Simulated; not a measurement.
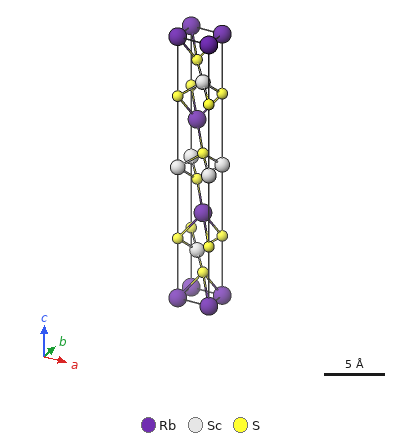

**Figure 1.** The structure (ball-and-stick view of the cell 3 times as large as that of the calculation, set on its symmetry axes, seen slightly off an axis). An atom can appear more than once, as a periodic image.

# Run report: RbScS2, single-point calculation

RbScS2 (R-3m, 4 atoms in the cell), computed with DFT, PBEsol, plane waves, PAW, no spin polarisation.

The structure derives from an entry of the Crystallography Open Database. The geometry comes from this level: r2SCAN. It belongs to a series of runs on one base structure; here: scf.occupations = tetrahedron. Figures and captions count atoms from 1; the log counts them from 0 in places.

**What the program printed**
```
Warning: output.forces, output.stress, relax.cell or npt_langevin: where a Kohn–Sham band that disperses or a degenerate level is filled in part under the method tetrahedron, the forces or the stress that this run publishes need not agree with its energy (scf.occupations.method in the input reference, under Limitations); prefer a smearing scheme for the forces or the stress
basis.fft_grid_basis auto: the FFT boxes are laid along the combinations [[1, 0, -1], [0, 1, -1], [0, 0, 1]] of the cell's own vectors, 3.851, 3.851 and 7.903 Å long. The dense box has 27×27×54 points. Along the cell's own vectors, as sized, it would have 54×54×54, 4.00 times as many. Of the 12 symmetry operations that the crystal satisfies within crystal.symmetry.tolerance (time reversal apart; of a slab, those that keep its plane) the dense box along the cell's own vectors carries 12, and the one as laid loses 8 of those. basis.fft_grid_basis: typed keeps the cell's own vectors: state it where this run's energies or levels are differenced outside the engine with another run's, or held beside a run that keeps those vectors.
scf.n_extra_bands = 5 over 16 filled bands (N_el = 32.0): the run solves 21 bands
Engine: dft, aarch64-unknown-linux-gnu
Pseudopotentials: kind: paw
Pseudopotential: Rb, paw, valence charge 9, recommended cutoff 420 eV (normal), Rb.paw
Pseudopotential: Sc, paw, valence charge 11, recommended cutoff 420 eV (normal), Sc.paw
Pseudopotential: S, paw, valence charge 6, recommended cutoff 420 eV (normal), S.paw
Functional definition: PBEsol
  exchange = pbesol_x
  correlation = pbesol_c
Crystal: 4 atoms, lattice volume = 97.403 Å³
Basis set: ecut = 420 eV, 1909 PW (Γ), FFT grids on a1−a3, a2−a3, a3, exchange–correlation on 54×54×108 points (8 copies of the dense FFT grid, shifted against one another)
Bands: 21, of which v1, the nominal top of the filled ones, is band 16 counted from 1 (15 counted from 0)
Symmetry: 12 space group operations
Space group: R-3m (ITA 166), of the structure as read, at distance tolerance 4.6e-5 Å
k-points: 32 of 216
Non-local potential: Rb, projectors of the file, l = 0: 3, l = 1: 2, l = 2: 2
Non-local potential: Sc, projectors of the file, l = 0: 3, l = 1: 2, l = 2: 3, l = 3: 1
Non-local potential: S, projectors of the file, l = 0: 2, l = 1: 2, l = 2: 2
PAW form: soft (Blöchl's): semilocal exchange-correlation on the pseudo side does not see the compensation charge
PAW frozen core: Rb, regenerated for the run's functional, and the local potential with it (the file was generated under x = pbe(κ = 0.804, μ = 0.2195149727645171), c = pbe(β = 0.06672455060314922))
PAW frozen core: Sc, regenerated for the run's functional, and the local potential with it (the file was generated under x = pbe(κ = 0.804, μ = 0.2195149727645171), c = pbe(β = 0.06672455060314922))
PAW frozen core: S, regenerated for the run's functional, and the local potential with it (the file was generated under x = pbe(κ = 0.804, μ = 0.2195149727645171), c = pbe(β = 0.06672455060314922))
PAW one-centre angular grid: Rb, 110 points (default); XC on 64 Gauss nodes
PAW one-centre angular grid: Sc, 590 points (default); XC on 64 Gauss nodes
PAW one-centre angular grid: S, 110 points (default); XC on 64 Gauss nodes
Initial density: superposition of atomic densities (neutral atoms: chi_scale 0, normalization atom), corrected by the library's trained network
Initial wavefunctions: pseudopotential atomic-orbital guess
Functional: x = pbesol(κ = 0.804, μ = 0.12345679012345678), c = pbesol(β = 0.046)
SCF iter   1: F=—  HF=-7105.233715 eV  |F-HF|=—  |Δ(HF+E_count)|=         —  Δρ=4.20e-3  dr2=3.01e-2  ethr=1.77e-3  ⟨swp⟩=6.3  Hψ=3652  notcnv=0
preconditioner: auto → Resta (q_TF=auto, 2.266 Å⁻¹)  ε∞=4.6  [insulator: Δε(μ)=1.589 eV  Ē_g=9.244 eV  n_scr=22 (ndim 8)  ℏωp=17.6 eV  f_vac=0.016  ε∞_Penn≈4.6]
SCF iter   2: F=—  HF=-7105.226515 eV  |F-HF|=—  |Δ(HF+E_count)|=   7.20e-3  Δρ=1.73e-3  dr2=3.86e-3  ethr=9.41e-5  ⟨swp⟩=2.2  Hψ=1211  notcnv=0  defer=32
SCF iter   3: F=—  HF=-7105.225758 eV  |F-HF|=—  |Δ(HF+E_count)|=   7.58e-4  Δρ=6.86e-4  dr2=6.60e-4  ethr=1.21e-5  ⟨swp⟩=2.3  Hψ=1268  notcnv=0  defer=32
SCF iter   4: F=—  HF=-7105.225720 eV  |F-HF|=—  |Δ(HF+E_count)|=   3.75e-5  Δρ=2.24e-4  dr2=4.73e-5  ethr=2.06e-6  ⟨swp⟩=2.1  Hψ=978  notcnv=0  defer=32
SCF iter   5: F=—  HF=-7105.225755 eV  |F-HF|=—  |Δ(HF+E_count)|=   3.49e-5  Δρ=3.45e-5  dr2=1.60e-6  ethr=1.48e-7  ⟨swp⟩=2.4  Hψ=1065  notcnv=0  defer=32
SCF iter   6: F=-7105.225757 eV  HF=-7105.225757 eV  |F-HF|=6.21e-8  |Δ(HF+E_count)|=   2.31e-6  Δρ=6.87e-6  dr2=6.86e-8  ethr=3.13e-10  ⟨swp⟩=6.1  Hψ=3771  notcnv=0
SCF 1 converged in 6 iterations: F = -7105.225757 eV  dr2 = 6.86e-8
  greatest PAW one-centre occupation: 0.998 electrons in one spin orbital (limit 2), on the Sc atom at site 1 (counted from 0), in its partial waves of l = 0
```

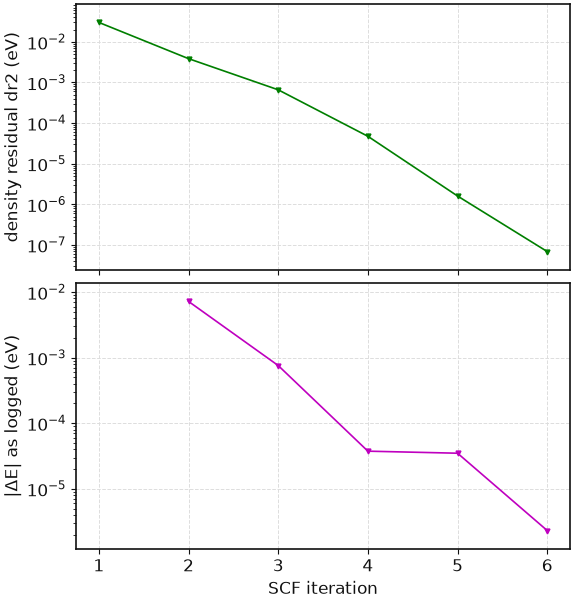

**Figure 2.** Convergence of the self-consistent field: density residual dr2 and size of the energy change against the SCF iteration. The residual falls at every step.

```
SCF converged after 6 iterations
Stability not checked: this state was not tested for a lower state beside it, because cold or Methfessel-Paxton smearing, or corrected tetrahedra, fill the levels in a way that the test cannot read (fill_not_monotonic; see scf.lower_state_search)
Free energy (F): -7105.225757 eV
Harris-Foulkes:  -7105.225757 eV  (|F-HF|=6.21e-8)
Internal energy: -7105.225757 eV  (E = F + TS)
E sigma→0 (E₀):  -7105.225757 eV
Fermi energy:    6.207101 eV
--- Per-component energies (eV) ---
  E_band       = -245.008955
  E_kinetic    = 668.521888
  E_local      = -1793.849293  (includes V_loc(G=0)·N_el)
  E_nonlocal   = 312.313259
  E_hartree    = 586.505831
  E_xc         = -427.380707
  E_vxc        = -442.930777  (∫ρ·V_xc dr)
  E_paw        = -4668.402742  (= ΣΔE_a)
  E_vpaw       = -162.079332  (= ΣTr[D̂ρ^β])
  E_aug_tail   = 0.000012  (compensation charges beyond the density's cutoff)
  E_ewald      = -1783.310598
  E_core_change = 0.376594  (= ΣΔE_core)
  E_smearing   = -0.000000  (= −TS)
  E_closure    = -0.000000  (closes the sum)
  Σ components = -7105.225757   (vs F -7105.225757, Δ=0.00e0)
--- Forces (eV/Å), atoms counted from 1 ---
  atom   1  Rb    -0.00000000     0.00000000    -0.00000000
  atom   2  Sc    -0.00000000     0.00000000    -0.00000000
  atom   3  S      0.00000000     0.00000000    -0.08357614
  atom   4  S      0.00000000    -0.00000000     0.08357614
  max |Σ_I F_I| component: 2.78e-17 eV/Å
--- Stress (GPa, compression-positive) ---
       -1.787823       0.000000       0.000000
        0.000000      -1.787823       0.000000
        0.000000       0.000000      -2.002035
  P = ⅓ Tr σ = -1.8592 GPa (-18.592 kbar)
--- Band table (eV; the first three rows and the last of 32) ---
  k-point 0: bands = ["-42.6103", "-21.3284", "-21.2616", "-21.2616", "-20.0522", "-5.6839", "-5.3556", "-3.8569", "-3.8569", "-3.4428", "2.8471", "4.4607", "4.4607", "5.8641", "6.2071", "6.2071", "8.6292", "8.6292", "8.6984", "9.6164", "10.5632"]
  k-point 1: bands = ["-42.6090", "-21.3245", "-21.2810", "-21.2659", "-20.0300", "-5.5450", "-5.2351", "-4.0458", "-3.9072", "-3.5346", "3.1573", "4.0695", "4.5271", "5.0646", "5.8194", "5.8649", "8.5584", "9.0371", "9.1171", "10.0078", "10.4816"]
  k-point 2: bands = ["-42.6064", "-21.3210", "-21.3153", "-21.2744", "-19.9850", "-5.2848", "-5.0133", "-4.2735", "-4.0053", "-3.7402", "3.2403", "3.5337", "4.2201", "4.6549", "5.2778", "5.4187", "8.3109", "9.4493", "9.5740", "10.1358", "10.7485"]
  k-point 31: bands = ["-42.6103", "-21.3286", "-21.2616", "-21.2616", "-20.0520", "-5.9739", "-4.7834", "-3.8570", "-3.8570", "-3.7936", "3.3818", "4.4935", "4.4935", "4.9449", "6.1203", "6.1203", "8.6469", "8.6469", "9.1090", "9.8704", "10.8368"]
```

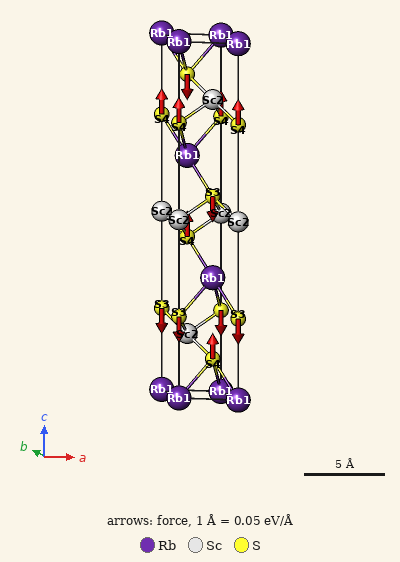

**Figure 3.** Forces on the atoms as red arrows (ball-and-stick view of the cell 3 times as large as that of the calculation, set on its symmetry axes, seen slightly off an axis; atoms are numbered from 1 in the order of the input). The largest act on S3, S4 (0.08 eV/Å). The geometry is not a stationary point of this energy.

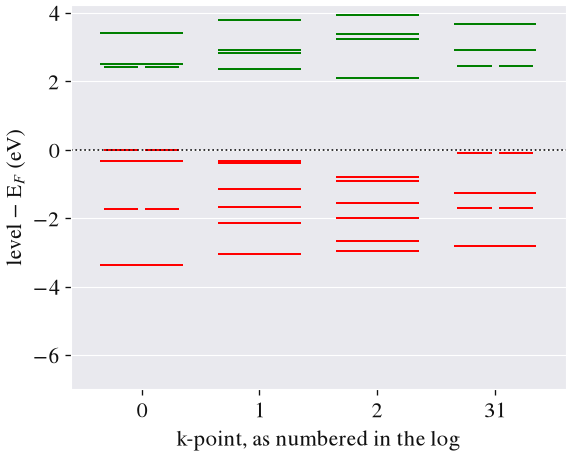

**Figure 4.** Kohn–Sham levels near the Fermi level (dotted) at the few k-points that the log prints; levels within 0.02 eV of each other stand side by side. Among these points the highest filled and lowest empty levels are 2.10 eV apart; the gap on the full mesh, 1.67 eV, has an edge at a point that isn't printed.

This output came from the following input.

**Input**
```yaml
crystal:
  lattice:
    - [1.9254751242, 1.1116735813, 7.5841335498]
    - [-1.9254751242, 1.1116735813, 7.5841335498]
    - [0.0, -2.2233471626, 7.5841335498]
  atoms:
    - { symbol: Rb, position: [0.0, 0.0, 0.0] }
    - { symbol: Sc, position: [0.5, 0.5, 0.5] }
    - { symbol: S, position: [0.2277767431, 0.2277767431, 0.2277767431] }
    - { symbol: S, position: [0.7722232569, 0.7722232569, 0.7722232569] }
kpoints:
  mp_grid: { grid: [6, 6, 6] }
hamiltonian:
  xc: pbesol
scf:
  occupations: { method: tetrahedron }
  n_extra_bands: 5
output:
  forces: true
  stress: true
  eigenvalues: true
```

Launched with:
```bash
dft run input.yaml --threads 4 --pin off --max-ram 3686MiB --backend cpu --events-out ev --progress --plain --runs-dir out
```

**Results in brief**

| quantity | value |
| --- | --- |
| outcome | converged |
| space group (tolerance 0.01 Å) | R-3m (166) |
| electrons treated | 32 |
| free energy | −7105.2258 eV |
| Fermi energy | 6.207 eV |
| gap on the k-point mesh | 1.67 eV |
| pressure | −1.86 GPa |
| largest force (length of the vector) | 0.084 eV/Å |
| hardware | 4 threads of Arm Neoverse N1, 112 GiB of memory available, shared host |
| wall time | 2 s (CPU time 6.9 s) |
| peak memory | 0.41 GiB |

**Notes**

Settings chosen away from the usual ones: scf.occupations = tetrahedron.
